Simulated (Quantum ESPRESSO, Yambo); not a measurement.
# TlCl (Pm-3m): Bethe-Salpeter spectra with Yambo, part 3 of 3

Wanted: excitons and ε₂ of TlCl (Pm-3m).

Quantum ESPRESSO 7.5 and Yambo 5.3.0; PBE and many-body steps on it, plane waves. Known limits of the many-body steps: not at the basis limit; exchange with frozen shells missing; no spin-orbit coupling; coarse k mesh; bindings not settled in the k mesh.

So far. Step 10 (Finite momentum (q 3)): The lowest state lies at 3.894 eV.

The database entry behind the starting cell differs from later determinations by our own check (0.1 to 0.3 % short, probably kX units), so it need not match the best structure at ambient conditions.

**12. Negative scissors**

Level of this step: Bethe-Salpeter equation on PBE with a scissors shift, plane waves, norm-conserving pseudopotentials (Yambo).

bse10.in reads:

```
optics
bss
bse
em1s
dipoles
rim_cut
RandQpts= 1000000
RandGvec= 1 RL
Chimod= "HARTREE"
BSKmod= "SEX"
BSEmod= "resonant"
BSSmod= "d"
BSENGexx= 30 Ry
BSENGBlk= 6 Ry
% BSEQptR
 1 | 1 |
%
% BSEBands
 8 | 16 |
%
% BEnRange
 0 | 6 | eV
%
% BDmRange
 0.1 | 0.1 | eV
%
BEnSteps= 121
% BLongDir
 1 | 0 | 0 |
%
% BndsRnXs
 1 | 69 |
%
NGsBlkXs= 6 Ry
% LongDrXs
 1 | 1 | 1 |
%
% KfnQP_E
 -3.0 | 1.0 | 1.0 |
%
WRbsWF
```

Started as:

```
> OMP_NUM_THREADS=1 mpirun -n 4 yambo -F bse10.in -J bse10,bse3_W -C bse10 > bse10.log
```

The program printed:

```text
 Yambo, version 5.3.0

 [02] CORE Variables Setup
 =========================

  [... cell, symmetries and grids as in the set-up ...]

  [02.05] Energies & Occupations
  ==============================

  [X] === General ===
  [X] Electronic Temperature                        :  0.000000  0.000000 [eV K]
  [X] Bosonic    Temperature                        :  0.000000  0.000000 [eV K]
  [X] Finite Temperature mode                       : no
  [X] El. density                                   :  0.35487E+24 [cm-3]
  [X] Fermi Level                                   :  5.404908 [eV]

  [X] === Gaps and Widths ===
  [X] Conduction Band Min                           :  2.082771 [eV]
  [X] Valence Band Max                              :  0.000000 [eV]
  [X] Filled Bands                                  :  10
  [X] Empty Bands                                   :   11  137
  [X] Direct Gap                                    :  2.082771 [eV]
  [X] Direct Gap localized at k                     :  3
  [X] Indirect Gap                                  :  2.082771 [eV]
  [X] Indirect Gap between kpts                     :  3  3
  [X] Last valence band width                       :  2.013148 [eV]
  [X] 1st conduction band width                     :  5.720034 [eV]

 [03] Transferred momenta grid and indexing
 ==========================================

 IBZ Q-points                                      :  10
 BZ  Q-points                                      :   64

 K/Q-points units:
 rlu = crystal or reduced units; cc = cartesian coordinates; iku = interal k-units

 Q [ 1]         [rlu]:  0.000000  0.000000  0.000000
 Q [ 2]         [rlu]:  0.000000  0.000000  0.250000
 Q [ 3]         [rlu]:  0.000000  0.000000 -0.500000
[...]
[K+QP] Bosonic    Temperature                     :  0.000000  0.000000 [eV K]
  [K+QP] Finite Temperature mode                    : no
  [K+QP] El. density                                :  0.35487E+24 [cm-3]
  [K+QP] Fermi Level                                : -0.479246 [eV]

  [K+QP] === Gaps and Widths ===
  [K+QP] Conduction Band Min                        : -0.479246 [eV]
  [K+QP] Valence Band Max                           : -0.479246 [eV]
  [K+QP] Filled Bands                               :   9
  [K+QP] Metallic Bands                             :  10  11
  [K+QP] Empty Bands                                :   12  137

  [K+QP] === Metallic Characters ===
  [K+QP] N of el / N of met el                      :  20.00000   2.00000
  [K+QP] Average metallic occ.                      :  0.250000

  [WARNING] [K+QP] Metallic system

  Eqp @ K [ 1]
  -13.29916  -9.45181  -9.45181  -9.20635  -9.20635  -9.20635  -4.07965  -1.04345
  -1.043453 -1.043453  5.282050  5.282050  5.297504  5.297504  5.297504  9.990653
   11.39571  11.39571  11.39571  14.24490  14.24490  14.24490  14.32189  14.32189
  Eqp @ K [ 2]
[...]
Eqp @ K [ 3]
[...]
Eqp @ K [ 8]
[...]
Eqp @ K [ 9]
[...]
-1.53390  -1.53390   0.02077   0.02077   0.02077  10.32093  10.32093  10.32093
   13.94431  13.94431  14.65891  14.80327  14.80327  14.80327  19.68631  19.68631

 [06] Dipoles
 ============

  [06.01] Setup: observables and procedures
  =========================================

  [WARNING] [r,Vnl^pseudo] included in position and velocity dipoles.

  [WARNING] In case H contains other non local terms, these are neglected

 [07] Static Dielectric Matrix
 =============================

    [08.01.05.02] Main kernel loop
    ==============================

    [08.01.05.03] Wave-Function Phases
    ==================================

    [BSE] WF phases found       :  39.74537 [o/o]

   [08.01.06] BSE solver(s) @q1
   ============================

   [08.01.07] Diago Solver @q1
   ===========================

 [11] Game Over & Game summary
```

The run ended normally, though the input holds a fault or crude settings.

The fault put into this input: negative scissors.

**13. The runs together**

```tsv
run	mesh	transitions	broadening (eV)	direct gap (eV)	lowest state (eV)	binding (eV)	mesh cell's term (eV)	tallest peak (eV)	height
excitons	4×4×4	1536	0.1	3.277	2.870	0.406	0.483	5.15	34.9
levels from G0W0	4×4×4	1536	0.1	3.277	2.871	0.406	0.483	5.25	35.4
triplet (no exchange term)	4×4×4	1536	0.1	3.277	2.837	0.439	0.483	-	-
beyond Tamm-Dancoff	4×4×4	1536	0.1	3.277	2.866	0.410	0.483	5.10	31.7
finite momentum (q 2)	4×4×4	1152	0.1	-	3.867	-	-	5.65	16.1
finite momentum (q 3)	4×4×4	1152	0.1	-	3.894	-	-	5.00	5.51
RPA with local fields (no direct term)	4×4×4	1536	0.1	3.277	-	-	-	6.55	18.3
```

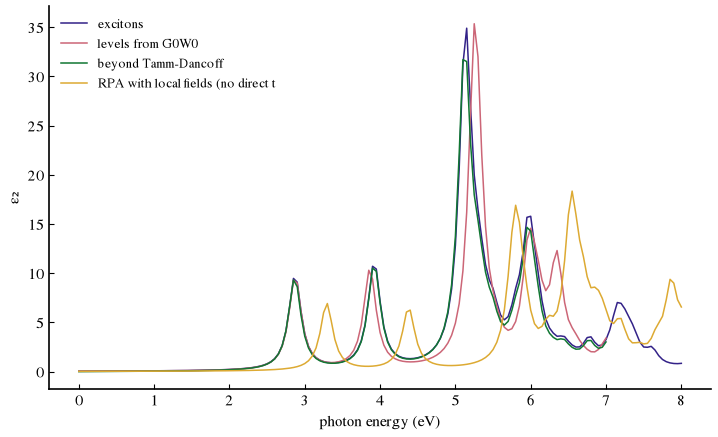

The spectra of the runs.

**14. What came out**

| Property | Result |
| --- | --- |
| excitons | lowest state 2.870 eV (not settled in the k mesh) |
| levels from G0W0 | lowest state 2.871 eV (not settled in the k mesh) |
| triplet (no exchange term) | lowest state 2.837 eV (not settled in the k mesh) |
| beyond Tamm-Dancoff | lowest state 2.866 eV (not settled in the k mesh) |
| finite momentum (q 2) | lowest state 3.867 eV (not settled in the k mesh) |
| finite momentum (q 3) | lowest state 3.894 eV (not settled in the k mesh) |
| RPA with local fields (no direct term) | tallest peak 6.5 eV |

In words: On the 4×4×4 mesh the lowest exciton lies at 2.870 eV, 0.406 eV below the direct gap; one cell of the mesh carries a screened Coulomb term of 0.48 eV, so this binding is not shown settled. Levels from G0W0, against «excitons (4×4×4)»: the lowest state stays within 0.01 eV (keys changed: BEnSteps, BEnRange and KfnQP_E). Triplet (no exchange term), against «excitons (4×4×4)»: the lowest state moves by −0.033 eV (keys changed: BSENGexx, BEnSteps and BEnRange). Triplets are dark. Beyond Tamm-Dancoff, against «excitons (4×4×4)»: the lowest state stays within 0.01 eV (keys changed: BSEmod, BEnSteps and BEnRange). Finite momentum (q 2), against «excitons (4×4×4)»: the lowest state moves by +0.997 eV (keys changed: BSEBands, BSEQptR, BEnSteps, BEnRange and the band window). Finite momentum (q 3), against «excitons (4×4×4)»: the lowest state moves by +1.024 eV (keys changed: BSEBands, BSEQptR, BEnSteps, BEnRange and the band window). RPA with local fields (no direct term), against «excitons (4×4×4)»: the tallest peak goes from 5.15 eV to 6.55 eV (keys changed: BSKmod, BSSmod and BSHayTrs). A rigid shift treats all transitions alike. In the G0W0 table the openings from the upper filled bands to the empty bands at the same k run from +1.13 to +2.20 eV (median +1.56), where the shift is +1.19 eV, so peaks stand off by such differences. Lines within a few meV of each other can be one level split by numerical noise, or distinct levels. Screening is static and electronic alone, and only transitions inside the band window count. The 4×4×4 mesh is coarse for this cell, which bears on the long-range parts of exchange and screening. Where an edge is built on 6p states of lead, bismuth or thallium, scalar-relativistic gaps usually stand too wide, by a few tenths to over one eV. The norm-conserving file of at least one element keeps a d shell over frozen s and p shells of the same row. Exchange with those shells is missing from the self-energy, an error of 0.3 to 0.9 eV in cases checked, whose sign depends on which edge lies on those atoms. The many-body steps are scalar-relativistic: spin-orbit coupling is not in them.

[Paths, hosts, dates, memory and timing lines, banners, echoed tables and standing remarks are left out of the program output.]

[Logs are printed without paths, hosts, clocks, repeated set-up lines and the standing remarks that a program may print on its own settings, such as how far it seeks lower states.]

[Runs of the session that timed out or met a known fault of the program may be left out.]

[Hosts, paths, dates, database ids (printed as entryN), source tags and the programs' standing remarks are cut or masked in the printed files.]
